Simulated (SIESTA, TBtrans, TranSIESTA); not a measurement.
# Green-function transport: point contact of two Cu(111) tips, apexes (Cu and Cu) 2.92 Å apart as built, 3 x 3 cell (relaxed at zero bias, lead layers held), part 2 of 4

The experiment to be met: in break junctions of the monovalent metals, Cu among them, the last plateau before tunnelling lies close to 1 G0 and is taken as a one-atom contact (Quantum properties of atomic-sized conductors (review, 2002), arXiv cond-mat/0208239). A study of how the conductance of point contact of two Cu(111) tips, apexes (Cu and Cu) 2.92 Å apart as built, 3 x 3 cell (relaxed at zero bias, lead layers held) changes with the level of theory. The current runs along the third cell vector; the first and last atoms are layers of the leads.

SIESTA 5.4.2, TBtrans 5.4.2 and TranSIESTA 5.4.2; PBE, numerical atomic orbitals (SZP), PseudoDojo norm-conserving files converted to PSML; other levels are named step by step (the session's first sound run).

So far. Step 2 (Relaxation with the leads held): The path lists 10 of the run's 23 geometries, picked evenly, with step numbers rebuilt afterwards that can be off by one. From the first geometry to the last the energy changes by -0.940 eV. Step 3 (Bulk run of the lead): SIESTA lists orbital radii in bohr. The longest on the lead's atoms, 6.29 bohr, is 3.33 Å, so two such orbitals overlap up to 6.66 Å; the nearest atoms of layers two apart are 8.54 Å apart.

In doubt: a PseudoDojo file used here is known to give poor structures and forces, which bears on pressures, cells, forces and phonons.

### Step 4. Self-consistent junction, 0 V, case PBE, SZP, periodic

This step: PBE, numerical atomic orbitals (SZP), PseudoDojo norm-conserving files converted to PSML; periodic run of the junction (SIESTA 5.4.2).

System of this step: point contact of two Cu(111) tips, apexes (Cu and Cu) 2.92 Å apart as built, 3 x 3 cell as built, then relaxed. The cell holds 71 atoms: 71 Cu. Its edges and angles: a = 7.722 Å, b = 7.722 Å, c = 23.725 Å, α = 90.0°, β = 90.0°, γ = 60.0°. Regions: left electrode layer, 27 atoms (27 Cu); scattering region, 17 atoms (17 Cu); right electrode layer, 27 atoms (27 Cu). The structure's axis is c.

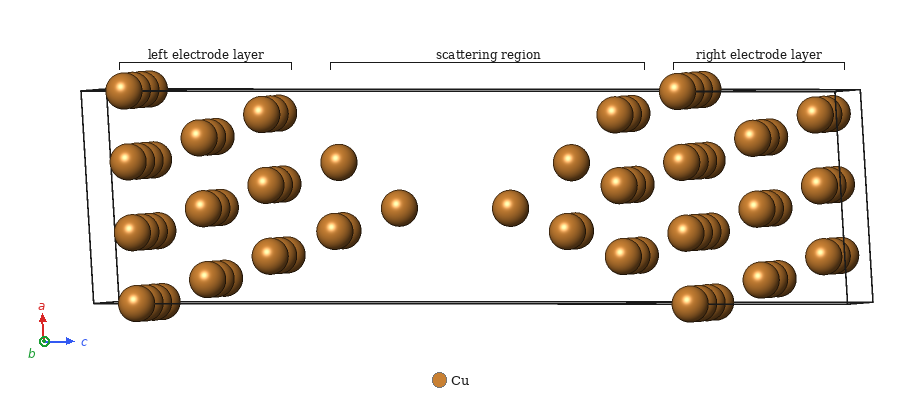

The cell of this step (copper orange). Some periodic images of atoms are drawn too.

The junction runs as a periodic cell, and its Hamiltonian is saved for the transmission.

DEV.fdf reads:

```
SystemLabel DEV
NumberOfAtoms 71
NumberOfSpecies 1
%block ChemicalSpeciesLabel
  1 29 Cu
%endblock ChemicalSpeciesLabel
LatticeConstant 1.0 Ang
%block LatticeVectors
  7.721606 0.000000 0.000000
  3.860803 6.687107 0.000000
  0.000000 0.000000 23.725394
%endblock LatticeVectors
AtomicCoordinatesFormat Ang
%block AtomicCoordinatesAndAtomicSpecies
  0.000000 0.000000 1.050777 1
  1.286934 2.229036 1.050777 1
  2.573869 4.458071 1.050777 1
  2.573869 0.000000 1.050777 1
  3.860803 2.229036 1.050777 1
  5.147737 4.458071 1.050777 1
  5.147737 0.000000 1.050777 1
  6.434672 2.229036 1.050777 1
  7.721606 4.458071 1.050777 1
  1.286934 0.743012 3.152332 1
  2.573869 2.972048 3.152332 1
  3.860803 5.201083 3.152332 1
  3.860803 0.743012 3.152332 1
  5.147737 2.972048 3.152332 1
  6.434672 5.201083 3.152332 1
  6.434672 0.743012 3.152332 1
  7.721606 2.972048 3.152332 1
  9.008540 5.201083 3.152332 1
  2.573869 1.486024 5.253887 1
  3.860803 3.715059 5.253887 1
  5.147737 5.944095 5.253887 1
  5.147737 1.486024 5.253887 1
  6.434672 3.715059 5.253887 1
  7.721606 5.944095 5.253887 1
  7.721606 1.486024 5.253887 1
  9.008540 3.715059 5.253887 1
  10.295475 5.944095 5.253887 1
  5.147659 4.404058 7.149948 1
  3.907466 2.255967 7.149956 1
  6.387863 2.255966 7.149950 1
  5.147740 2.972048 9.056282 1
  5.147710 2.972035 12.553180 1
  5.147483 4.399939 14.468432 1
  3.910581 2.257778 14.467975 1
  6.384196 2.257880 14.468431 1
  2.573869 1.486024 16.369952 1
  3.860803 3.715059 16.369952 1
  5.147737 5.944095 16.369952 1
  5.147737 1.486024 16.369952 1
  6.434672 3.715059 16.369952 1
  7.721606 5.944095 16.369952 1
  7.721606 1.486024 16.369952 1
  9.008540 3.715059 16.369952 1
  10.295475 5.944095 16.369952 1
  0.000000 0.000000 18.471507 1
  1.286934 2.229036 18.471507 1
  2.573869 4.458071 18.471507 1
  2.573869 0.000000 18.471507 1
  3.860803 2.229036 18.471507 1
  5.147737 4.458071 18.471507 1
  5.147737 0.000000 18.471507 1
  6.434672 2.229036 18.471507 1
  7.721606 4.458071 18.471507 1
  1.286934 0.743012 20.573062 1
  2.573869 2.972048 20.573062 1
  3.860803 5.201083 20.573062 1
  3.860803 0.743012 20.573062 1
  5.147737 2.972048 20.573062 1
  6.434672 5.201083 20.573062 1
  6.434672 0.743012 20.573062 1
  7.721606 2.972048 20.573062 1
  9.008540 5.201083 20.573062 1
  2.573869 1.486024 22.674617 1
  3.860803 3.715059 22.674617 1
  5.147737 5.944095 22.674617 1
  5.147737 1.486024 22.674617 1
  6.434672 3.715059 22.674617 1
  7.721606 5.944095 22.674617 1
  7.721606 1.486024 22.674617 1
  9.008540 3.715059 22.674617 1
  10.295475 5.944095 22.674617 1
%endblock AtomicCoordinatesAndAtomicSpecies
XC.Functional GGA
XC.Authors PBE
PAO.BasisSize SZP
PAO.EnergyShift 0.01 Ry
PAO.SplitNorm 0.15
Mesh.Cutoff 300 Ry
ElectronicTemperature 300 K
Spin non-polarized
MaxSCFIterations 200
SCF.MustConverge true
SCF.DM.Tolerance 0.0001
SCF.H.Tolerance 0.001 eV
SCF.Mixer.Method Pulay
SCF.Mixer.Weight 0.05
SCF.Mixer.History 10
WriteMullikenPop 1
%block kgrid.MonkhorstPack
  4 0 0 0.0
  0 4 0 0.0
  0 0 2 0.0
%endblock kgrid.MonkhorstPack
%block TS.Elecs
  Left
  Right
%endblock TS.Elecs
%block TS.Elec.Left
  HS ELEC.TSHS
  chemical-potential Left
  semi-inf-direction -A3
  electrode-position 1
  bulk false
  Eta 0.0001 eV
  Out-of-core true
  tbt.Out-of-core false
%endblock TS.Elec.Left
%block TS.Elec.Right
  HS ELEC.TSHS
  chemical-potential Right
  semi-inf-direction +A3
  electrode-position end -1
  bulk false
  Eta 0.0001 eV
  Out-of-core true
  tbt.Out-of-core false
%endblock TS.Elec.Right
%block TS.ChemPots
  Left
  Right
%endblock TS.ChemPots
%block TS.ChemPot.Left
  mu V/2
  contour.eq
    begin
      C-Left
      T-Left
    end
%endblock TS.ChemPot.Left
%block TS.Contour.C-Left
  part circle
  from -130.0 eV + V/2 to -10 kT + V/2
  points 40
  method g-legendre
%endblock TS.Contour.C-Left
%block TS.Contour.T-Left
  part tail
  from prev to inf
  points 10
  method g-fermi
%endblock TS.Contour.T-Left
%block TS.ChemPot.Right
  mu -V/2
  contour.eq
    begin
      C-Right
      T-Right
    end
%endblock TS.ChemPot.Right
%block TS.Contour.C-Right
  part circle
  from -130.0 eV - V/2 to -10 kT - V/2
  points 40
  method g-legendre
%endblock TS.Contour.C-Right
%block TS.Contour.T-Right
  part tail
  from prev to inf
  points 10
  method g-fermi
%endblock TS.Contour.T-Right
TS.Elecs.Neglect.Principal true
TS.Contours.Eq.Pole 2.5 eV
%block TS.Contours.nEq
  neq
%endblock TS.Contours.nEq
%block TS.Contour.nEq.neq
  part line
  from -|V|/2 - 5 kT to |V|/2 + 5 kT
  delta 0.02 eV
  method mid-rule
%endblock TS.Contour.nEq.neq
SaveElectrostaticPotential true
DM.UseSaveDM true
SolutionMethod diagon
TS.HS.Save true
```

Launch:

```console
> OMP_NUM_THREADS=1 mpirun -n 8 siesta DEV.fdf > periodic.scf0.out
```

The program printed:

```text
[set-up: chosen lines alone; mixer, timer, moment and ruler lines and repeats of a warning are left out throughout]
                           *  WELCOME TO SIESTA  *
reinit: Reading from file DEV.fdf
reinit: System Label: DEV
Semicore shell(s) with  8 electrons included in the valence for Cu
# WARNING: This information might be incomplete!
siesta: System type = bulk
initatomlists: Number of atoms, orbitals, and projectors:     71   923  1278
redata: Spin configuration                          = none
redata: Mesh Cutoff                                 =   300.0000 Ry
redata: Max. number of SCF Iter                     =      200
Total number of electrons:  1349.000000
siesta: k-grid: Number of k-points = 23
Attempting to read DM from file... Failed...
InitMesh: MESH = 72 x 72 x 250 = 1296000
InitMesh: Mesh cutoff (required, used) =   300.000   306.871 Ry
[...]
iscf     Eharris(eV)        E_KS(eV)     FreeEng(eV)     dDmax    Ef(eV) dHmax(eV)
   scf:    1  -361852.430175  -364789.296409  -364789.459386  1.244632  3.434536 94.137712
   scf:    2  -323600.649539  -353339.856240  -353339.961188  1.787508  3.205069452.768698
   scf:    3  -361787.722524  -365481.034082  -365481.129845  1.805037  2.176185 60.840863
   scf:    4  -365877.378300  -365816.488277  -365816.579775  0.470114  0.603725 53.617374
   scf:    5  -366102.415893  -366054.838664  -366054.918385  0.137212 -0.146405 26.621351
   scf:    6  -366187.314481  -366143.891092  -366143.957659  0.115950 -0.955466  8.985641
   scf:    7  -366196.334901  -366174.582529  -366174.641075  0.087743 -1.586752  7.033583
   scf:    8  -366202.586251  -366191.001272  -366191.057296  0.079294 -1.954966  5.849231
   scf:    9  -366198.500716  -366197.869700  -366197.921090  0.067595 -1.900820  3.243873
   scf:   10  -366198.543752  -366198.336804  -366198.389844  0.025046 -1.814841  3.461018
   scf:   11  -366199.087651  -366198.899760  -366198.950999  0.017642 -1.792395  1.984740
   scf:   12  -366199.072597  -366199.009314  -366199.059662  0.007924 -1.822914  1.334819
   scf:   13  -366199.129929  -366199.089273  -366199.139463  0.008030 -1.827896  0.323476
   scf:   14  -366199.093748  -366199.094606  -366199.145026  0.001796 -1.837281  0.301283
   scf:   15  -366199.098380  -366199.102089  -366199.152284  0.003582 -1.847367  0.280414
   scf:   16  -366199.103471  -366199.104170  -366199.154535  0.002217 -1.851488  0.064619
   scf:   17  -366199.105138  -366199.105027  -366199.155487  0.001186 -1.857855  0.119189
   scf:   18  -366199.107365  -366199.106401  -366199.156877  0.000769 -1.864065  0.072887
   scf:   19  -366199.107436  -366199.106988  -366199.157502  0.000703 -1.868264  0.018765
   scf:   20  -366199.107214  -366199.107138  -366199.157667  0.000485 -1.871310  0.033774
   scf:   21  -366199.107262  -366199.107214  -366199.157765  0.000261 -1.873389  0.009743
   scf:   22  -366199.107290  -366199.107259  -366199.157813  0.000208 -1.875451  0.008525
   scf:   23  -366199.107279  -366199.107269  -366199.157820  0.000074 -1.875891  0.004396
   scf:   24  -366199.107273  -366199.107272  -366199.157824  0.000140 -1.876555  0.001896
   scf:   25  -366199.107269  -366199.107271  -366199.157825  0.000023 -1.876614  0.001587
   scf:   26  -366199.107271  -366199.107271  -366199.157826  0.000019 -1.876541  0.001417
   scf:   27  -366199.107269  -366199.107270  -366199.157826  0.000019 -1.876564  0.001110
   scf:   28  -366199.107262  -366199.107266  -366199.157827  0.000068 -1.876840  0.000393
SCF Convergence by DM+H criterion
max |DM_out - DM_in|         :     0.0000679672
max |H_out - H_in|      (eV) :     0.0003933294
SCF cycle converged after 28 iterations
[...]
siesta: E_KS(eV) =          -366199.1073
[...]
Max    0.731062    constrained
[...]
siesta: Final energy (eV):
siesta:  Band Struct. =  -50805.799678
siesta:       Kinetic =  167430.542761
siesta:       Hartree =  635173.064247
siesta:         Edftu =       0.000000
siesta:       Eso     =       0.000000
siesta:    Ext. field =       0.000000
siesta:         Exch. =  -42711.396169
siesta:         Corr. =   -2255.521851
siesta:     Bulk bias =       0.000000
siesta:   Exch.-corr. =  -44966.918020
siesta:  Ion-electron =-1442102.736534
siesta:       Ion-ion =  318266.940280
siesta:       Ekinion =       0.000000
siesta: D3 dispersion =       0.000000
siesta:         Total = -366199.107266
siesta:         Fermi =      -1.876840
[...]
WARNING: BASIS_ENTHALPY and BASIS_HARRIS_ENTHALPY files are deprecated. They will be removed in future releases.
[...]
dhscf: Vacuum level (max, mean) =    2.127291    1.742798 eV
[...]
Job completed
Job completed
```

It took 14 min on 8 MPI ranks of Arm Neoverse N1, shared host; peak memory 1.8 GiB.

This step gave:

```yaml
free_energy: -366199.1578 eV
fermi_energy: -1.877 eV
orbitals: 923
```

This run is periodic; the leads' self-energies come in only at the next step. The largest force on an atom between the electrode layers is 0.86 eV/Å; atoms there that the relaxation held count too.

### Step 5. Transmission at zero bias, case PBE, SZP, periodic

This step: PBE, numerical atomic orbitals (SZP), PseudoDojo norm-conserving files converted to PSML; Hamiltonian of the periodic cell between leads' self-energies (TBtrans 5.4.2).

With the Hamiltonian fixed, the transmission follows on an energy grid along the real axis; no further self-consistency is needed.

TBT.fdf reads:

```
TS.Voltage 0 eV
TBT.HS DEV.TSHS
%block TBT.k
  4 0 0 0.0
  0 4 0 0.0
  0 0 1 0.0
%endblock TBT.k
%block TBT.Contour.line
  from -1.02 eV to 1.02 eV
  delta 0.04 eV
  method mid-rule
%endblock TBT.Contour.line
TBT.T.Bulk true
TBT.DOS.Gf true
TBT.T.Eig 5
TBT.Elecs.Eta 0.0001 eV
%include DEV.fdf
```

Launch:

```console
> OMP_NUM_THREADS=1 mpirun -n 8 tbtrans TBT.fdf > periodic.tbt0.out
```

The program printed:

```text
[set-up: chosen lines alone; mixer, timer, moment and ruler lines and repeats of a warning are left out throughout]
                           *  WELCOME TO TBtrans  *
reinit: Reading from file TBT.fdf
reinit: System Label: DEV
tbt: Number of transport k-points = 10
tbt: Electronic temperature (reference)             =  300.0000 K
tbt: No applied bias
tbt:           >> Electrodes <<
tbt: >> Left
tbt:   Chemical shift                               =    0.000000 eV
tbt:   Electronic temperature                       =  300.000000 K
tbt:   Electrode self-energy imaginary Eta          =  0.1000E-03 eV
tbt: >> Right
tbt:   Chemical shift                               =    0.000000 eV
tbt:   Electronic temperature                       =  300.000000 K
tbt:   Electrode self-energy imaginary Eta          =  0.1000E-03 eV
ts:              >> TBtrans contour <<
 Left principal cell is perfect!
 Right principal cell is perfect!
Region (17): [A]-device
  [ 28 -- 44 ]
  [ 1 -- 27 ]
  [ 28 -- 32 ]
  [ 45 -- 71 ]
  [ 32 -- 44 ]
Region (2): [TRI] device region
tbt: [memory] sum of electrode and sparse: 30.948 MB
tbt: Estimated file size of DEV.TBT.nc: 1.822 MB
[...]
Currents (ensure entire Fermi function window):
Left -> Right, V [V] / I [A]:  0.00000     V /  0.00000     A
Left -> Right, V [V] / P [W]:  0.00000     V /  0.00000     W
```

Wall time 8.3 min (8 MPI ranks); peak memory 0.81 GiB.

Numbers from this step:

| Item | Value |
| --- | --- |
| transmission at the Fermi level | 0.6908 |
| open channels of the lead | 7.310 |
| conductance | 0.6516 G₀ |

One spin. Table of transmission by energy, zero at the Fermi level:

| energy (eV) | transmission |
| --- | --- |
| -1.000 | 0.272 |
| -0.800 | 0.307 |
| -0.600 | 0.365 |
| -0.400 | 0.469 |
| -0.200 | 0.593 |
| -0.040 | 0.727 |
| 0.000 | 0.691 |
| 0.200 | 0.504 |
| 0.400 | 0.542 |
| 0.600 | 0.594 |
| 0.800 | 0.645 |
| 0.880 | 0.658 |
| 1.000 | 0.610 |

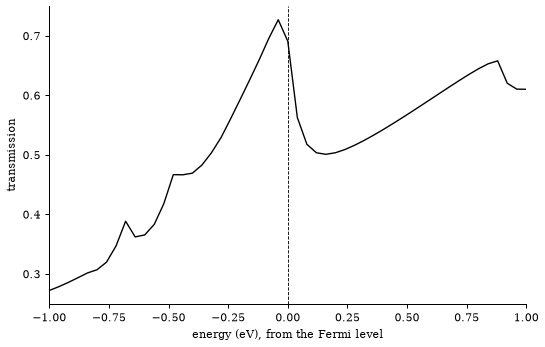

Transmission against energy.

At the mean Fermi level; k in fractions of b1, b2. Transmission by k:

| k1 | k2 | weight | t |
| --- | --- | --- | --- |
| -0.25 | -2.85e-17 | 0.125 | 0.8793 |
| 0 | 0 | 0.0625 | 0.1365 |
| 0.5 | 5.70e-17 | 0.0625 | 0.6416 |
| -0.25 | 0.25 | 0.125 | 0.6193 |
| 0 | 0.25 | 0.125 | 0.8793 |
| 0.25 | 0.25 | 0.125 | 0.8792 |
| 0.5 | 0.25 | 0.125 | 0.6193 |
| -0.25 | 0.5 | 0.125 | 0.6193 |
| 0 | 0.5 | 0.0625 | 0.6416 |
| 0.5 | 0.5 | 0.0625 | 0.6417 |

One spin. Open channels of the lead against energy, zero at the Fermi level:

| energy (eV) | open channels of the lead |
| --- | --- |
| -1.000 | 5.69 |
| -0.800 | 5.69 |
| -0.600 | 5.81 |
| -0.400 | 6.56 |
| -0.200 | 7.68 |
| 0.000 | 7.31 |
| 0.200 | 7.31 |
| 0.400 | 7.31 |
| 0.600 | 7.31 |
| 0.800 | 7.31 |
| 1.000 | 7.31 |

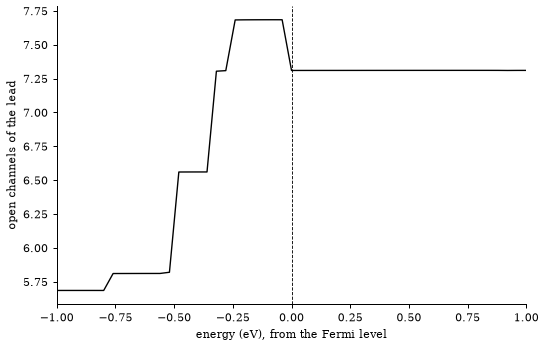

Open channels of the lead against energy.

Table of eigenchannel transmission by energy, zero at the Fermi level:

| energy (eV) | channel 1 | channel 2 | channel 3 |
| --- | --- | --- | --- |
| -1.000 | 0.271 | 9.5e-4 | 4.8e-4 |
| -0.920 | 0.284 | 7.7e-4 | 4.0e-4 |
| -0.800 | 0.306 | 7.0e-4 | 3.8e-4 |
| -0.720 | 0.346 | 7.3e-4 | 4.0e-4 |
| -0.600 | 0.364 | 7.9e-4 | 4.5e-4 |
| -0.520 | 0.416 | 8.5e-4 | 4.9e-4 |
| -0.400 | 0.468 | 0.00105 | 6.2e-4 |
| -0.320 | 0.502 | 0.00119 | 7.1e-4 |
| -0.200 | 0.590 | 0.00143 | 9.1e-4 |
| -0.120 | 0.657 | 0.00162 | 0.00110 |
| 0.000 | 0.688 | 0.00172 | 0.00102 |
| 0.120 | 0.500 | 0.00217 | 0.00121 |
| 0.200 | 0.500 | 0.00251 | 0.00147 |
| 0.320 | 0.519 | 0.00310 | 0.00197 |
| 0.400 | 0.537 | 0.00359 | 0.00234 |
| 0.480 | 0.555 | 0.00417 | 0.00273 |
| 0.600 | 0.585 | 0.00541 | 0.00319 |
| 0.720 | 0.615 | 0.00698 | 0.00359 |
| 0.800 | 0.633 | 0.00823 | 0.00373 |
| 0.880 | 0.645 | 0.00965 | 0.00354 |
| 1.000 | 0.594 | 0.0123 | 0.00362 |

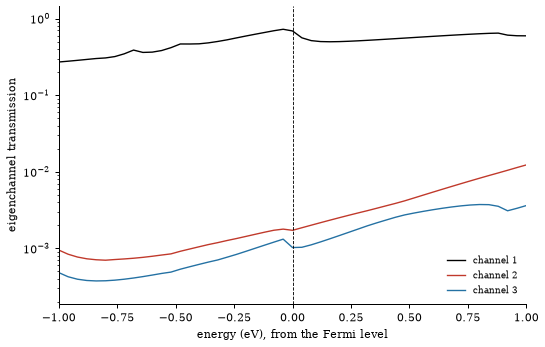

Eigenchannel transmission, plotted against energy.

The conductance is 0.652 G0. At the Fermi level one eigenchannel carries it, with T = 0.69 (means over the transverse mesh). By hand: With G0 = 2e²/h = 77.48 µS, G = 0.652 × 77.48 µS = 50.5 µS, a resistance of 19.8 kΩ a cell.

### Step 6. Self-consistent junction, 0 V, case basis SZ

This step: PBE, numerical atomic orbitals (SZ), PseudoDojo norm-conserving files converted to PSML; periodic run of the junction (SIESTA 5.4.2).

Changed here: basis SZ. A smaller basis is cheaper as a rule and a larger one more complete; the conductance shows what that is worth. The electrode was run again at this level first.

DEV.fdf, as its differences from that of step 4:

```diff
@@ -88,3 +88,3 @@
 XC.Authors PBE
-PAO.BasisSize SZP
+PAO.BasisSize SZ
 PAO.EnergyShift 0.01 Ry
```

Launch:

```console
> OMP_NUM_THREADS=1 mpirun -n 8 siesta DEV.fdf > sz.scf0.out
```

The program printed:

```text
[...]
initatomlists: Number of atoms, orbitals, and projectors:     71   710  1278
siesta: k-grid: Number of k-points = 23
Attempting to read DM from file... Failed...
InitMesh: MESH = 72 x 72 x 250 = 1296000
[...]
iscf     Eharris(eV)        E_KS(eV)     FreeEng(eV)     dDmax    Ef(eV) dHmax(eV)
[...]
scf:   15  -365855.991268  -365855.991270  -365856.025378  0.000184  3.921897  0.009696
   scf:   16  -365855.991284  -365855.991277  -365856.025380  0.000109  3.921748  0.005350
   scf:   17  -365855.991292  -365855.991286  -365856.025382  0.000284  3.921968  0.003597
   scf:   18  -365855.991285  -365855.991285  -365856.025382  0.000057  3.922008  0.000737
[...]
SCF Convergence by DM+H criterion
max |DM_out - DM_in|         :     0.0000567909
max |H_out - H_in|      (eV) :     0.0007367404
SCF cycle converged after 18 iterations
siesta:         Total = -365855.991285
siesta:         Fermi =       3.922008
dhscf: Vacuum level (max, mean) =    1.716206    1.640432 eV
Job completed
```

The job ended after 4.8 min (8 MPI ranks; peak memory 1.5 GiB).

### Step 7. T(E) at 0 V, case basis SZ

This step: PBE, numerical atomic orbitals (SZ), PseudoDojo norm-conserving files converted to PSML; Hamiltonian of the periodic cell between leads' self-energies (TBtrans 5.4.2).

TBT.fdf is that of step 5.

Launch:

```console
> OMP_NUM_THREADS=1 mpirun -n 8 tbtrans TBT.fdf > sz.tbt0.out
```

The program printed:

```text
[set-up: chosen lines alone; mixer, timer, moment and ruler lines and repeats of a warning are left out throughout]
                           *  WELCOME TO TBtrans  *
reinit: Reading from file TBT.fdf
reinit: System Label: DEV
tbt: Number of transport k-points = 10
tbt: Electronic temperature (reference)             =  300.0000 K
tbt: No applied bias
tbt:           >> Electrodes <<
tbt: >> Left
tbt:   Chemical shift                               =    0.000000 eV
tbt:   Electronic temperature                       =  300.000000 K
[...]
tbt:   Electronic temperature                       =  300.000000 K
tbt:   Electrode self-energy imaginary Eta          =  0.1000E-03 eV
ts:              >> TBtrans contour <<
 Left principal cell is perfect!
 Right principal cell is perfect!
Region (17): [A]-device
  [ 28 -- 44 ]
  [ 1 -- 27 ]
  [ 28 -- 32 ]
  [ 45 -- 71 ]
  [ 32 -- 44 ]
Region (2): [TRI] device region
tbt: [memory] sum of electrode and sparse: 14.923 MB
tbt: Estimated file size of DEV.TBT.nc: 1.406 MB
[...]
Currents (ensure entire Fermi function window):
Left -> Right, V [V] / I [A]:  0.00000     V /  0.00000     A
Left -> Right, V [V] / P [W]:  0.00000     V /  0.00000     W
```

The job ended after 4 min (8 MPI ranks; peak memory 0.56 GiB).

One spin. The transmission by energy, zero at the Fermi level:

| energy (eV) | transmission |
| --- | --- |
| -1.000 | 0.319 |
| -0.920 | 0.322 |
| -0.800 | 0.324 |
| -0.720 | 0.326 |
| -0.600 | 0.327 |
| -0.520 | 0.327 |
| -0.400 | 0.328 |
| -0.320 | 0.329 |
| -0.280 | 0.329 |
| -0.200 | 0.329 |
| -0.120 | 0.328 |
| 0.000 | 0.327 |
| 0.120 | 0.326 |
| 0.200 | 0.325 |
| 0.320 | 0.323 |
| 0.400 | 0.322 |
| 0.480 | 0.321 |
| 0.600 | 0.320 |
| 0.720 | 0.319 |
| 0.800 | 0.319 |
| 0.880 | 0.319 |
| 1.000 | 0.319 |

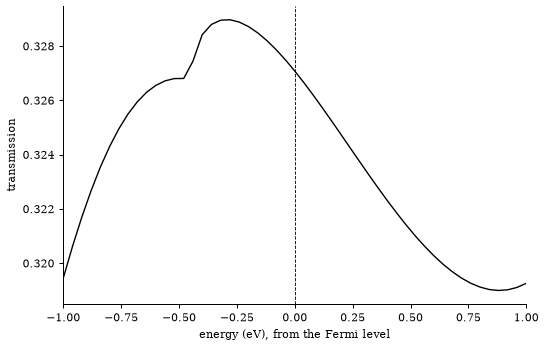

Transmission, plotted against energy.

The conductance is 0.327 G0, 0.50 times that of the case PBE, SZP, periodic. At the Fermi level one eigenchannel carries it, with T = 0.33 (means over the transverse mesh).

(Part 2 of 4 ends here.)

[Logs are printed without paths, hosts, clocks, repeated set-up lines and the standing remarks that a program may print on its own settings, such as how far it seeks lower states.]

[Hosts, paths, dates, database ids (printed as entryN), source tags and the programs' standing remarks are cut or masked in the printed files.]

[The hand estimate by Mott's formula is printed only where it lies within 25 % of the full integral.]
